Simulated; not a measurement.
Input

```
crystal:
  lattice:
    - [0.0, 2.8651403563, 2.8651403563]
    - [2.8651403563, 0.0, 2.8651403563]
    - [2.8651403563, 2.8651403563, 0.0]
  atoms:
    - { symbol: Ho, position: [0.5, 0.5, 0.5], spin: 4.0 }
    - { symbol: As, position: [0.0, 0.0, 0.0] }
hamiltonian:
  xc: pbe
  pseudopotentials: { kind: paw }
magnetization:
  spin_polarized: true
kpoints:
  mp_grid: { grid: [8, 8, 8] }
scf:
  occupations: { method: fermi_dirac, width: 0.05 }
output:
  forces: true
  stress: true
  eigenvalues: true
  write_density: true
  write_potential: true
  elf: true
  volumetric_format: npy
```

Launched as:

```sh
dft run input.yaml --threads 2 --pin off --max-ram 5120MiB --backend cpu --events-out ev --progress --plain --runs-dir out
```

Below, planes, directions and counts refer to the conventional cell (a = 5.73 Å, b = 5.73 Å, c = 5.73 Å, α = 90.00°, β = 90.00°, γ = 90.00°).

Space group Fm-3m; computed pressure about 4 GPa in this cell; the SCF solution may not be the lowest one; no Hubbard U on the f states and no spin–orbit coupling; the program warned that an open shell was started evenly filled; spin-polarised.

These are results of Kohn-Sham DFT of a periodic cell, PBE, built-in PAW, not measurements.

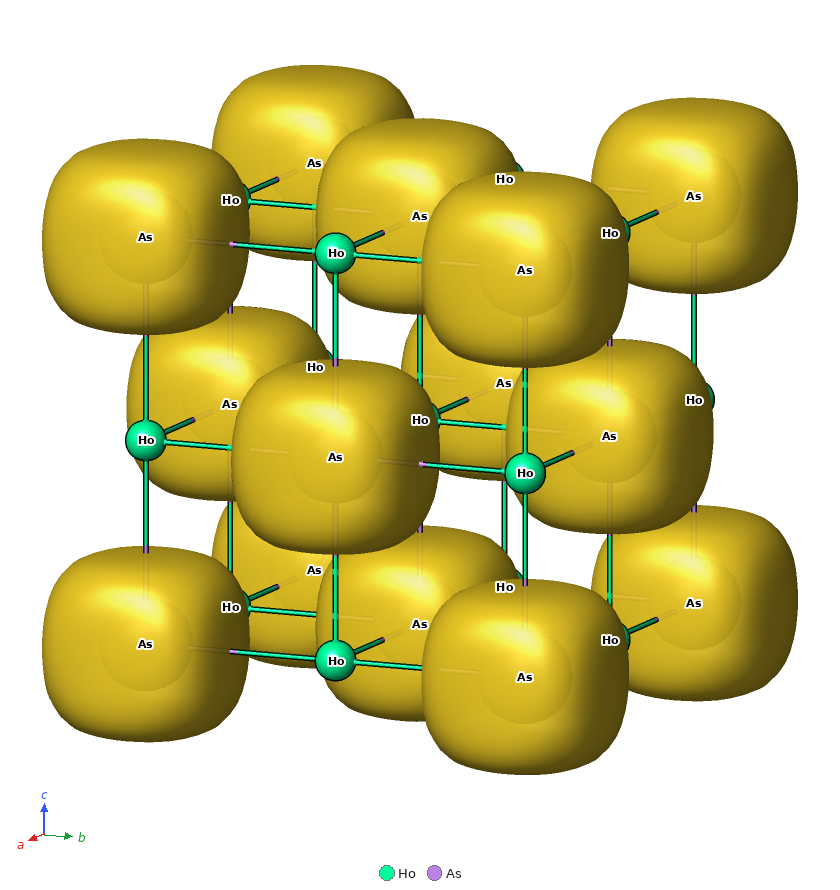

HoAs. Isosurface of the ELF at 0.55 (yellow), seen slightly off an axis. Core shells and regions of very low density are left out. Sticks mark near contacts.

Describe the localisation domains.

At this value the surface marks out four regions wrapped around As (the valence shell of each), counted in one cell of 8 atoms. Regions shared between cells count once. Profiles from the grid: Ho–As (2.87 Å): the ELF is about 0.30 at the midpoint.

A run of the PBE single point behind this (2 atoms in its input) took 10 s of wall time on 2 threads of Intel Xeon Platinum 8259CL (Skylake/Cascade Lake), with a peak memory of 0.42 GiB. The host was shared with other jobs. The program was a development build.
